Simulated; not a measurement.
# WH₄+ (doublet): correlated methods under varied settings

What do other methods and options give for WH₄+ (doublet) at this geometry, and how long do they take?

The runs use an electronic-structure code, Gaussian basis; the settings change from run to run.

16 further runs of the same task are left out: 5 that didn't finish, 11 set aside as unsound or not needed.

## 1. The system

The geometry is a PBE0/def2-TZVP stationary point (not a proven minimum) of the parent state, kept for this charge and spin. No spin-orbit coupling is included. Elements past krypton take def2 core potentials.

5 atoms, charge 1, spin multiplicity 2.

Atoms are counted from 1 here; the program's logs count them from 0.

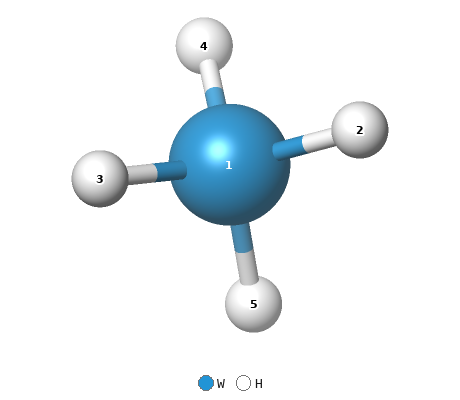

The geometry (tungsten blue, hydrogen white); atoms are numbered from 1 in the order of the file.

Coordinates:

```xyz
5
H4W
W     0.00000    0.00000    0.00000
H     0.98270    0.98530    0.98370
H    -0.98610   -0.98150    0.98410
H    -0.98170    0.98250   -0.98750
H     0.98510   -0.98630   -0.98030
```

## 2. MP2 on UHF/def2-SVP

in.yaml reads:

```yaml
crystal:
  periodic: [false, false, false]
  atoms:
    - {symbol: W, position_ang: [0.000000, 0.000000, 0.000000]}
    - {symbol: H, position_ang: [0.982703, 0.985302, 0.983701]}
    - {symbol: H, position_ang: [-0.986103, -0.981502, 0.984097]}
    - {symbol: H, position_ang: [-0.981699, 0.982499, -0.987499]}
    - {symbol: H, position_ang: [0.985099, -0.986299, -0.980299]}
basis:
  gaussian: {orbitals: def2-SVP}
total_charge: 1
magnetization: {spin_polarized: true, initial_magnetization: 1}
correlation: {method: mp2, electrons: outside_noble_gas}
accuracy: high
scf: {lower_state_search: light}
output: {forces: true}
```

The run is started by

```
$ dft run in.yaml --threads 1 --pin off --events-out ev --progress --plain --max-ram 2393MiB
```

Standard output, cut to the lines that bear on the results:

```text
Functional definition: HF
  name "HF"
  cite "Fock, Z. Phys. 61, 126 (1930) doi:10.1007/BF01340294"
  parent pbe
[...]
1159 factors; integrals over basis functions are off by at most 3.4e-9 eV
[...]
mean field -1858.09145958 eV, -68.2836016798 hartree, gradient 6.7e-8 eV, S^2 0.811489; 7 other end points of the search recorded, 0 dependent functions left out
4 core orbitals not correlated: weight in the atoms' cores, before any rotation towards them, 0.999 or more for the frozen orbitals, at most 0.000 for the correlated occupied ones
reference -1858.09145958 eV, -68.2836016798 hartree; 5, 4 occupied and 43, 44 virtual orbitals, 1159 factors
second order -4.33541070 eV of doubles, -0.00000000 eV of singles
[...]
WARN: the results are in doubt because the forces break the atoms' symmetry
Total energy: -1862.42687027 eV, -68.4429250843 hartree
Atom 0 at     0.000000     0.000000     0.000000 Å, force    -0.000000     0.000000     0.000004 eV/Å
Atom 1 at     0.982703     0.985302     0.983701 Å, force    -0.309727    -0.406713    -0.405839 eV/Å
Atom 2 at    -0.986103    -0.981502     0.984097 Å, force     0.311131     0.405145    -0.406334 eV/Å
Atom 3 at    -0.981699     0.982499    -0.987499 Å, force     0.309311    -0.405457     0.407404 eV/Å
Atom 4 at     0.985099    -0.986299    -0.980299 Å, force    -0.310714     0.407025     0.404764 eV/Å
Dipole moment:     0.000000    -0.000000    -0.000000 e Å
In doubt: the forces break the atoms' symmetry
```

It took 7.5 s on 1 thread of Intel Xeon Platinum 8259CL at 2.50GHz, shared host.

From the report: ⟨S²⟩ of the determinant 0.811 (pure doublet: 0.75). The program marks this result as in doubt; its last lines say why.

## 3. MP2 on UHF/def2-SVP

in.yaml: that of step 2 with these lines changed.

```diff
@@ -13,4 +13,2 @@
 correlation: {method: mp2, electrons: outside_noble_gas}
-accuracy: high
-scf: {lower_state_search: light}
 output: {forces: true}
```

Launched as before.

Standard output, cut to the lines that bear on the results:

```text
Functional definition: HF
  name "HF"
  cite "Fock, Z. Phys. 61, 126 (1930) doi:10.1007/BF01340294"
  parent pbe
[...]
533 factors; integrals over basis functions are off by at most 8.1e-4 eV
[...]
mean field -1858.09145758 eV, -68.2836016064 hartree, gradient 1.3e-6 eV, S^2 0.811488; 7 other end points of the search recorded, 0 dependent functions left out
4 core orbitals not correlated: weight in the atoms' cores, before any rotation towards them, 0.999 or more for the frozen orbitals, at most 0.000 for the correlated occupied ones
reference -1858.09145758 eV, -68.2836016064 hartree; 5, 4 occupied and 43, 44 virtual orbitals, 533 factors
second order -4.33537922 eV of doubles, -0.00000000 eV of singles
[...]
WARN: the results are in doubt because the forces break the atoms' symmetry
Total energy: -1862.42683679 eV, -68.4429238540 hartree
Atom 0 at     0.000000     0.000000     0.000000 Å, force    -0.000000     0.000000     0.000005 eV/Å
Atom 1 at     0.982703     0.985302     0.983701 Å, force    -0.405544    -0.310802    -0.406191 eV/Å
Atom 2 at    -0.986103    -0.981502     0.984097 Å, force     0.406948     0.309234    -0.405984 eV/Å
Atom 3 at    -0.981699     0.982499    -0.987499 Å, force     0.405226    -0.309643     0.407386 eV/Å
Atom 4 at     0.985099    -0.986299    -0.980299 Å, force    -0.406629     0.311211     0.404784 eV/Å
Dipole moment:    -0.000000     0.000000     0.000000 e Å
In doubt: the forces break the atoms' symmetry
```

Run time: 2.7 s. Hardware: 1 thread of Intel Xeon Platinum 8259CL at 2.50GHz, shared host.

From the report: ⟨S²⟩ of the determinant 0.811 (pure doublet: 0.75). The program marks this result as in doubt; its last lines say why.

## 4. MP2 on UHF/def2-mTZVP

in.yaml: that of step 3 with these lines changed.

```diff
@@ -9,6 +9,6 @@
 basis:
-  gaussian: {orbitals: def2-SVP}
+  gaussian: {orbitals: def2-mTZVP, point_charges: [{charge: 1.00, position_ang: [4.527, -0.069, -0.044]}]}
 total_charge: 1
 magnetization: {spin_polarized: true, initial_magnetization: 1}
-correlation: {method: mp2, electrons: outside_noble_gas}
-output: {forces: true}
+correlation: {method: mp2, electrons: all}
+scf: {lower_state_search: off}
```

Launched as before.

Standard output, cut to the lines that bear on the results:

```text
Functional definition: HF
  name "HF"
  cite "Fock, Z. Phys. 61, 126 (1930) doi:10.1007/BF01340294"
  parent pbe
[...]
558 factors; integrals over basis functions are off by at most 9.5e-5 eV
[...]
mean field -1854.52765055 eV, -68.1526341138 hartree, gradient 2.6e-6 eV, S^2 0.820631; 0 other end points of the search recorded, 0 dependent functions left out
reference -1854.52765055 eV, -68.1526341138 hartree; 9, 8 occupied and 39, 40 virtual orbitals, 558 factors
second order -6.37329011 eV of doubles, -0.00000000 eV of singles
Total energy: -1860.90094066 eV, -68.3868482053 hartree
Checks for a lower state left out: stability, starts, cluster_reference, orbital_swaps, neighbouring_geometries, increment
```

Run time: 0.75 s. Hardware: 1 thread of Intel Xeon Platinum 8259CL at 2.50GHz, shared host.

From the report: ⟨S²⟩ of the determinant 0.821 (pure doublet: 0.75).

## 5. MP2 on ROHF/def2-SVP

in.yaml: that of step 4 with these lines changed.

```diff
@@ -9,6 +9,7 @@
 basis:
-  gaussian: {orbitals: def2-mTZVP, point_charges: [{charge: 1.00, position_ang: [4.527, -0.069, -0.044]}]}
+  gaussian: {orbitals: def2-SVP}
 total_charge: 1
-magnetization: {spin_polarized: true, initial_magnetization: 1}
+magnetization: {spin_polarized: false, initial_magnetization: 1}
 correlation: {method: mp2, electrons: all}
-scf: {lower_state_search: off}
+accuracy: high
+scf: {lower_state_search: full}
```

Launched as before.

Standard output, cut to the lines that bear on the results:

```text
Functional definition: HF
  name "HF"
  cite "Fock, Z. Phys. 61, 126 (1930) doi:10.1007/BF01340294"
  parent pbe
[...]
1159 factors; integrals over basis functions are off by at most 3.4e-9 eV
[...]
mean field -1857.99085574 eV, -68.2799045571 hartree, gradient 8.5e-8 eV, S^2 0.750000; 13 other end points of the search recorded, 0 dependent functions left out
[...]
reference -1857.99085574 eV, -68.2799045571 hartree; 9, 8 occupied and 43, 44 virtual orbitals, 1159 factors
second order -8.06536511 eV of doubles, -0.04393208 eV of singles
Total energy: -1866.10015293 eV, -68.5779157319 hartree
```

It took 7 s on 1 thread of Intel Xeon Platinum 8259CL at 2.50GHz, shared host.

## 6. CCSD on UHF/def2-SVP

in.yaml: that of step 5 with these lines changed.

```diff
@@ -11,5 +11,3 @@
 total_charge: 1
-magnetization: {spin_polarized: false, initial_magnetization: 1}
-correlation: {method: mp2, electrons: all}
-accuracy: high
-scf: {lower_state_search: full}
+magnetization: {spin_polarized: true, initial_magnetization: 1}
+correlation: {method: ccsd, electrons: all}
```

The command is unchanged.

Standard output, cut to the lines that bear on the results:

```text
Functional definition: HF
  name "HF"
  cite "Fock, Z. Phys. 61, 126 (1930) doi:10.1007/BF01340294"
  parent pbe
[...]
533 factors; integrals over basis functions are off by at most 8.1e-4 eV
[...]
mean field -1858.09145758 eV, -68.2836016064 hartree, gradient 1.3e-6 eV, S^2 0.811488; 21 other end points of the search recorded, 0 dependent functions left out
determinant -1858.09145758 eV, -68.2836016064 hartree, with singles and doubles -1866.79636750 eV, -68.6035011454 hartree
determinant -1858.08883540 eV, -68.2835052430 hartree, with singles and doubles -1866.79545360 eV, -68.6034675604 hartree
determinant -1855.67753441 eV, -68.1948915662 hartree, with singles and doubles -1863.79175063 eV, -68.4930835124 hartree
determinant -1855.46017987 eV, -68.1869039341 hartree, with singles and doubles -1863.72862336 eV, -68.4907636277 hartree
determinant -1855.24763512 eV, -68.1790930587 hartree, with singles and doubles -1863.82858660 eV, -68.4944372092 hartree
determinant -1855.20743636 eV, -68.1776157815 hartree, with singles and doubles -1863.81808376 eV, -68.4940512371 hartree
determinant -1855.03573920 eV, -68.1713060273 hartree, with singles and doubles -1863.51947491 eV, -68.4830775643 hartree
determinant -1854.91585384 eV, -68.1669003214 hartree, with singles and doubles -1863.46993452 eV, -68.4812569883 hartree
determinant -1854.75846492 eV, -68.1611163855 hartree, with singles and doubles -1863.46791356 eV, -68.4811827195 hartree
determinant -1858.09145758 eV, -68.2836016064 hartree, with singles and doubles -1866.79905644 eV, -68.6035999622 hartree
determinant -1858.08883540 eV, -68.2835052430 hartree, with singles and doubles -1866.79811991 eV, -68.6035655453 hartree
reference -1858.09145758 eV, -68.2836016064 hartree; 9, 8 occupied and 43, 44 virtual orbitals, 533 factors
second order -7.96476359 eV of doubles, -0.00000000 eV of singles
cycle   1  -8.70759781 eV  change    1.1e-6 eV  update   3.0e-6
Total energy: -1866.79905539 eV, -68.6035999236 hartree
```

It took 26 s on 1 thread of Intel Xeon Platinum 8259CL at 2.50GHz, shared host.

From the report: ⟨S²⟩ of the determinant 0.811 (pure doublet: 0.75); correlation -8.7076 eV; T1 0.027; largest double amplitude 0.04.

## 7. The runs in one table

 † marks a result that the program doubts.

```tsv
level	correlated	functions	energy (eV)	time
MP2 on UHF/def2-SVP †	outside noble gas	52	-1862.4269	7.5 s
MP2 on UHF/def2-SVP †	outside noble gas	52	-1862.4268	2.7 s
MP2 on UHF/def2-mTZVP (beside a point charge)	all	48	-1860.9009	0.75 s
MP2 on ROHF/def2-SVP	all	52	-1866.1002	7 s
CCSD on UHF/def2-SVP	all	52	-1866.7991	26 s
```

## 8. Results

| quantity | value |
| --- | --- |
| runs | 5 |
| quickest | MP2 on UHF/def2-mTZVP (beside a point charge), 0.75 s |
| slowest | CCSD on UHF/def2-SVP, 26 s |

In words: Total energies in different bases, with other cores or another treatment of relativity can't be set against each other. CCSD on UHF/def2-SVP took 35 times as long as MP2 on UHF/def2-mTZVP (beside a point charge); the jobs differ in more than the method.
